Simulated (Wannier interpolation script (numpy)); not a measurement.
# How NbN turns charge current into spin current

NbN, cubic, space group Fm3̄m (No. 225); a = 4.389 Å. PBE with spin–orbit coupling in Quantum ESPRESSO, Wannier interpolation from 5 × 5 × 5 to 125 × 125 × 125 k-points, with Fermi occupations at 300 K. σ^z_xy is the flow along x of spin along z, driven by a field along y. Values are in (ħ/e) S/cm and double in the other common unit, ħ/2e. In this cubic crystal one number holds for every such set of perpendicular axes, up to the sign.

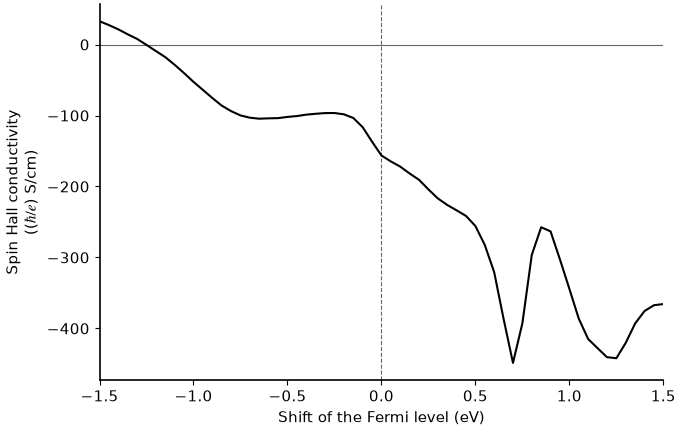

The spin Hall conductivity of the neutral crystal, at zero shift, is −156 (ħ/e) S/cm. A shift by up to 0.1 eV either way takes it anywhere between −172 and −116 (ħ/e) S/cm. The sign changes at about −1.25 eV. The curve lies farthest from zero at +0.70 eV, with −449 (ħ/e) S/cm. Other potentials or Wannier functions can move such values by a tenth or more. Small kinks in the curve can come from the finite mesh. The horizontal axis shifts the Fermi level through fixed bands, a rough stand-in for doping or alloying. This is the intrinsic part alone; skew scattering and side jump are left out.

Values given without a source come from calculations.

Wall times in the study that this comes from, which may hold more runs than are used here (PBE, spin-orbit, NbN, 2 atoms, cutoff 966 eV), on shared hosts:

| program | run | k-mesh | hardware | wall time |
| --- | --- | --- | --- | --- |
| Quantum ESPRESSO's pw.x | SCF | 8×8×8 | 4 MPI ranks of Arm Neoverse V1 | 9.4 s |
| Quantum ESPRESSO's pw.x | states at fixed density | 5×5×5 | 4 MPI ranks of Arm Neoverse V1 | 35 s |
| Wannier interpolation script | sums over meshes up to 125×125×125 | 5×5×5 | 4 threads of Arm Neoverse V1 | 47 s |

Each time is that of one step. Some steps read the files of earlier runs, which need not all be listed here.
